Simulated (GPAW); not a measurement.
## MgB2: what the settings do to the optical spectrum

How far do the settings move the optical read-outs of MgB2?

Calculated with GPAW 26.7.0; DFT, PBE, plane-wave PAW (GPAW data sets), scalar-relativistic, RPA, optical limit.

### Step 1. The structure

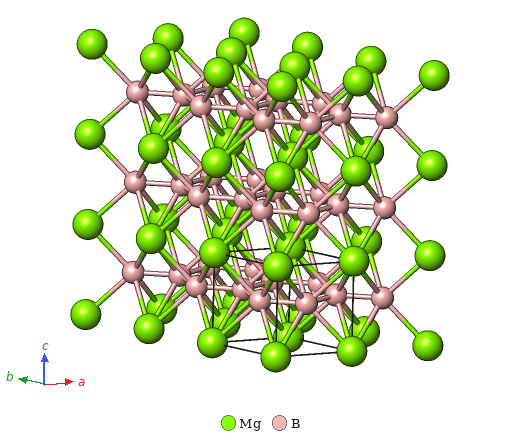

The cell as given, from a free direction (magnesium green, boron pink). 2×3×3 cells are drawn. Some periodic images of atoms are drawn too.

### Step 2. Ground state

The self-consistent density comes first; it also tells whether there is a gap, which decides the occupations and the need for a Drude term.

This step: DFT, PBE, plane-wave PAW (GPAW data sets), scalar-relativistic, ground state (GPAW 26.7.0).

Input file gs.py:

```python
from ase import Atoms
from ase.dft.bandgap import bandgap
from gpaw import GPAW, PW, FermiDirac

atoms = Atoms(['Mg', 'B', 'B'],
              cell=[[3.085000000014, 0.000000000000, 0.000000000000],
                    [-1.542500000007, 2.671688370688, 0.000000000000],
                    [0.000000000000, 0.000000000000, 3.523000000000]],
              scaled_positions=[[0.000000000000, 0.000000000000, 0.000000000000],
                                [0.666666666667, 0.333333333333, 0.500000000000],
                                [0.333333333333, 0.666666666667, 0.500000000000]],
              pbc=[True, True, True])
atoms.calc = GPAW(mode=PW(400), xc='PBE', kpts={'size': (9, 9, 6), 'gamma': True},
                  occupations=FermiDirac(0.05), maxiter=150, txt='gs.txt')
print('energy (eV)', atoms.get_potential_energy())
print('Fermi level (eV)', atoms.calc.get_fermi_level())
print('valence electrons', atoms.calc.get_number_of_electrons())
print('gap (eV)', bandgap(atoms.calc, output=None)[0])
print('direct gap (eV)', bandgap(atoms.calc, direct=True, output=None)[0])
atoms.calc.write('gs.gpw')
```

On the command line:

```
> OMP_NUM_THREADS=1 python gs.py
```

Numbers of over 12 decimals in the logs are rounded to 6 here.

The program printed:

```text
__  _  _
 | _ |_)|_||  |
 |__||  | ||/\| - 26.7.0

Versions:
  Python: 3.12.14
  ASE:    3.29.0
  Numpy:  2.5.5
  Scipy:  1.18.1
  Libxc:  7.0.0

Input parameters:
  mode=PW(ecut=400.0),
  kpts=MonkhorstPack(size=(9, 9, 6), gamma=True),
  maxiter=150,
  occupations=Occupations(name='fermi-dirac', width=0.05, fixmagmom=False),
  xc=XC(name='PBE')

Diagonalizing LCAO Hamiltonian
Converting LCAO to pw mode

         B  B

[...]
| band index |      eig [eV] | occ [0-2] |
|          0 |       -68.043 |     2.000 |
|          1 |       -34.804 |     2.000 |
|          2 |       -34.804 |     2.000 |
[...]
|         12 |        17.130 |     0.000 |
|         13 |        19.885 |     0.000 |

No gap
No difference between direct/indirect transitions

--- standard output ---
energy (eV) -15.317256
Fermi level (eV) 7.128239
valence electrons 16.0
gap (eV) 0.0
direct gap (eV) 0.0
[key lines of the parts left out:]
Converged in 8 steps
Free energy:     -15.321102
dipole moment: (-2.214207, -3.835119, -5.057148)  # |e|*Ang
```

Elapsed: 6.2 s, on 1 thread of Arm Neoverse V2, shared host; peak memory 0.13 GiB.

Read-outs, printed or worked out from the files:

```
energy       : -15.32 eV
Fermi energy : 7.128 eV
electrons    : 16
```

There are states at the Fermi level within the smearing, so the occupations stay smeared and the carriers get a Drude term.

### Step 3. Bands for the response

The response needs many more empty bands than the density does.

This step: DFT, PBE, plane-wave PAW (GPAW data sets), scalar-relativistic, bands at fixed density (GPAW 26.7.0).

Input file nscf.py:

```python
from ase.dft.bandgap import bandgap
from gpaw import GPAW, FermiDirac

calc = GPAW('gs.gpw').fixed_density(kpts={'size': (18, 18, 18), 'gamma': True}, nbands=31, convergence={'bands': 25},
                                    occupations=FermiDirac(0.05), txt='nscf.txt')
print('gap (eV)', bandgap(calc, output=None)[0])
print('direct gap (eV)', bandgap(calc, direct=True, output=None)[0])
print('top band over the Fermi level (eV)', min(calc.get_eigenvalues(kpt=k)[24] for k in range(len(calc.get_ibz_k_points()))) - calc.get_fermi_level())
calc.write('full.gpw', mode='all')
```

On the command line:

```
> OMP_NUM_THREADS=1 python nscf.py
```

The program printed:

```text
Diagonalizing LCAO Hamiltonian
Converting LCAO to pw mode
convergence criteria:
- Maximum integral of absolute [eigenst]ate change: 4e-08 eV^2 / valence electron
maximum number of iterations: 150

SCF iterations
|iter     |      energy | eigst |  dens |
|iter:   1||             | +2.65 |       |
|iter:   2||             | +0.99 |       |
|iter:   3||             | -0.38 |       |
|iter:   4||             | -2.45 |       |
|iter:   5||             | -3.78 |       |
|iter:   6||             | -5.68 |       |
|iter:   7||             | -6.90 |       |
|iter:   8||             | -7.67c|       |
SCF steps: 8
  __  _  _
 | _ |_)|_||  |
 |__||  | ||/\| - 26.7.0

Versions:
  Python: 3.12.14
  ASE:    3.29.0
  Numpy:  2.5.5
  Scipy:  1.18.1
  Libxc:  7.0.0

Input parameters:
  mode=PW(ecut=400.0),
  convergence={'bands': 25},
  gpts=array([15, 15, 18]),
  kpts=MonkhorstPack(size=(18, 18, 18), gamma=True),
  maxiter=150,
  nbands=31,
  occupations=Occupations(name='fermi-dirac', width=0.05, fixmagmom=False),
  parallel={},
  xc=XC(name='PBE')

--- standard output ---
gap (eV) 0.0
direct gap (eV) 0.0
top band over the Fermi level (eV) 23.865624
```

Elapsed: 76 s, on 1 thread; peak memory 0.28 GiB.

### Step 4. Dielectric function, RPA

Local fields let the induced charge screen the field inside the cell, which as a rule lowers ε, most along directions where the density is uneven.

This step: DFT, PBE, plane-wave PAW (GPAW data sets), scalar-relativistic, RPA, optical limit (GPAW 26.7.0).

Input file df.py:

```python
from gpaw.response.df import DielectricFunction

df = DielectricFunction('full.gpw', frequencies={'type': 'nonlinear', 'domega0': 0.03, 'omega2': 8},
                        ecut=80,
                        eta=0.15,
                        nbands=25,
                        rate=0.05,
                        txt='df.txt')
for direction in ['x', 'z']:
    df.get_dielectric_function(xc='RPA', direction=direction, filename=f'df_{direction}.csv')
```

On the command line:

```
> OMP_NUM_THREADS=1 python df.py
```

The program printed:

```text
Using integrator: PointIntegrator
NonLinearFrequencyDescriptor(from 0.000 to 109.149 eV, 548 points)
Nonperiodic BCs:  [False False False]
Using integrator: PointIntegrator
NonLinearFrequencyDescriptor(from 0.000 to 109.149 eV, 548 points)
Nonperiodic BCs:  [False False False]
Using integrator: PointIntegrator

Calculating chi0 body with:
    Ground state adapter containing:
    Number of spins: 1
    Number of kpoints: 5832
    Number of irreducible kpoints: 370
    Number of completely occupied states: 6
    Number of partially occupied states: 9

[...]
Integral kind: spectral function wings

Calculating drude chi0 with:
    Number of frequency points:548
    Plasma frequency decay rate: 0.05 eV

    Ground state adapter containing:
    Number of spins: 1
    Number of kpoints: 5832
    Number of irreducible kpoints: 370
    Number of completely occupied states: 6
    Number of partially occupied states: 9

Symmetries of q_c:
    Direct symmetries (Uq -> q): 24
    Indirect symmetries (TUq -> q): 0
In total 24 allowed symmetries.

370 groups of equivalent kpoints. 93.655693% reduction.

Integral kind: intraband
Plasma frequency:
[[8.08-0.j 0.  +0.j 0.  +0.j]
 [0.  +0.j 8.08-0.j 0.  +0.j]
 [0.  +0.j 0.  +0.j 8.57-0.j]]
```

Elapsed: 17 s, on 1 thread; peak memory 0.28 GiB.

This step gave:

| Quantity | Value |
| --- | --- |
| centre of weight of the strongest loss peak in the window | 20.52 eV |

The Im ε has structure finer than the step of the table below, so its rows give means over 1 eV, whole bins alone (the curve runs from 0.305 to 23.7 eV). Peaks (eV: height): E ∥ x 2.2: 11.8, 7.4: 12.1; E ∥ z 4.6: 14.0, 5.1: 19.4, 6.4: 9.97.

Sum at mesh points, not converged in k. Im ε against photon energy; means over each step:

```tsv
photon energy (eV)	E ∥ x	E ∥ z
1	16.5	13.0
2	7.59	1.18
3	4.72	0.676
4	2.23	3.02
5	3.16	12.6
6	4.55	7.00
7	11.0	4.25
8	7.92	3.00
9	4.86	2.11
10	2.87	2.38
11	2.43	2.14
12	1.44	2.15
13	1.34	1.66
14	0.856	1.68
15	0.771	1.27
16	0.573	0.683
17	0.516	0.470
18	0.420	0.433
19	0.340	0.363
20	0.267	0.307
21	0.230	0.284
22	0.207	0.222
23	0.172	0.229
```

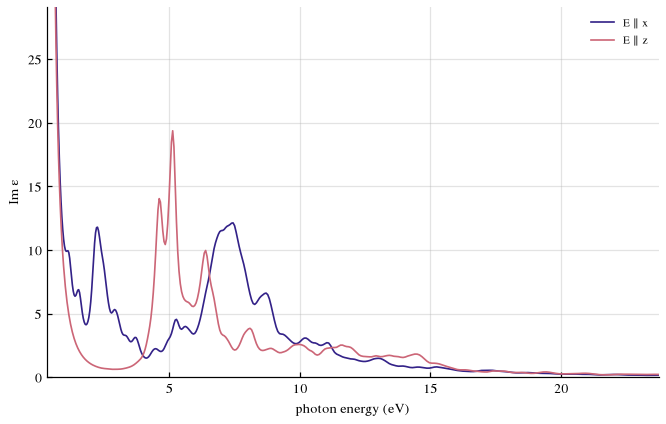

Im ε, plotted against photon energy.

### Step 5. Tetrahedron sum

Tetrahedron integration interpolates energies linearly between mesh points.

df.py, as its differences from that of step 4:

```diff
@@ -6,5 +6,6 @@
                         nbands=25,
+                        integrationmode='tetrahedron integration',
                         rate=0.05,
                         txt='df.txt')
-for direction in ['x', 'z']:
+for direction in ['x']:
     df.get_dielectric_function(xc='RPA', direction=direction, filename=f'df_{direction}.csv')
```

On the command line:

```
> OMP_NUM_THREADS=1 python df.py
```

The program printed:

```text
Using integrator: TetrahedronIntegrator
NonLinearFrequencyDescriptor(from 0.000 to 109.149 eV, 548 points)
Nonperiodic BCs:  [False False False]
Using integrator: TetrahedronIntegrator
NonLinearFrequencyDescriptor(from 0.000 to 109.149 eV, 548 points)
Nonperiodic BCs:  [False False False]
Using integrator: TetrahedronIntegrator

Calculating chi0 body with:
    Ground state adapter containing:
    Number of spins: 1
    Number of kpoints: 5832
    Number of irreducible kpoints: 370
    Number of completely occupied states: 6
    Number of partially occupied states: 9

[...]
In total 24 allowed symmetries.

370 groups of equivalent kpoints. 93.655693% reduction.

Calculating drude chi0 with:
    Number of frequency points:548
    Plasma frequency decay rate: 0.05 eV

    Ground state adapter containing:
    Number of spins: 1
    Number of kpoints: 5832
    Number of irreducible kpoints: 370
    Number of completely occupied states: 6
    Number of partially occupied states: 9

Symmetries of q_c:
    Direct symmetries (Uq -> q): 24
    Indirect symmetries (TUq -> q): 0
In total 24 allowed symmetries.

370 groups of equivalent kpoints. 93.655693% reduction.

Plasma frequency:
[[7.23+0.j 0.  +0.j 0.  +0.j]
 [0.  +0.j 7.23+0.j 0.  +0.j]
 [0.  +0.j 0.  +0.j 6.07+0.j]]
```

It took 21 s on 1 thread; peak memory 0.29 GiB.

Numbers from this step:

```
centre of weight of the strongest loss peak in the window : 20.39 eV
```

The tetrahedron sum gives smoother curves; where it departs from the point sum, at least one of the two isn't converged on this mesh.

The Im ε has structure finer than the step of the table below, so its rows give means over 1 eV, whole bins alone (the curve runs from 0.305 to 23.7 eV). Peaks (eV: height): base run 2.2: 11.8, 7.4: 12.1; tetrahedron sum 2.5: 7.36, 7.4: 12.4.

The runs together. The Im ε by photon energy; means over each step:

```tsv
photon energy (eV)	base run	tetrahedron sum
1	16.5	14.1
2	7.59	5.16
3	4.72	5.34
4	2.23	2.47
5	3.16	2.95
6	4.55	4.13
7	11.0	10.9
8	7.92	9.21
9	4.86	4.93
10	2.87	3.16
11	2.43	2.47
12	1.44	1.72
13	1.34	1.29
14	0.856	0.967
15	0.771	0.757
16	0.573	0.583
17	0.516	0.505
18	0.420	0.407
19	0.340	0.321
20	0.267	0.257
21	0.230	0.209
22	0.207	0.198
23	0.172	0.176
```

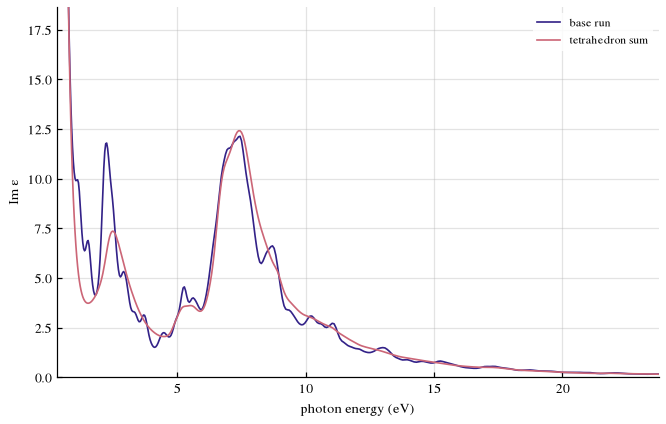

Im ε against photon energy.

The centre of weight of the strongest loss peak goes from 20.5 to 20.4 eV, at about the same cost with the bands' step included (this step alone took 21 s, against 17 s). The two runs hold different numbers of directions, so their times don't compare closely.

### Step 6. Results

```json
{
 "centre of weight of the strongest loss peak in the window, first axis": "20.5 eV"
}
```

The centre of weight of the loss peak changes by under 1 % in “tetrahedron sum”. The carriers' damping of 0.05 eV is typed, not computed; it shapes the response at the lowest energies. The curves end at 24 eV, about where the summed bands run out. GPAW's carrier term has the form −ωp²/(ω + i·rate)², which damps like twice the rate and fails at low energy, so the curves leave the lowest energies out. In the base run the sum runs over mesh points 0.13 Å⁻¹ apart with no interpolation, so peaks are partly noise of the mesh, and the Drude plasma energy, a sum over the Fermi surface, isn't converged.

[Machine, clock and banner lines and Python warnings are left out of the logs.]

[Logs are printed without paths, hosts, clocks, repeated set-up lines and the standing remarks that a program may print on its own settings, such as how far it seeks lower states.]

[Hosts, paths, dates, database ids (printed as entryN), source tags and the programs' standing remarks are cut or masked in the printed files.]
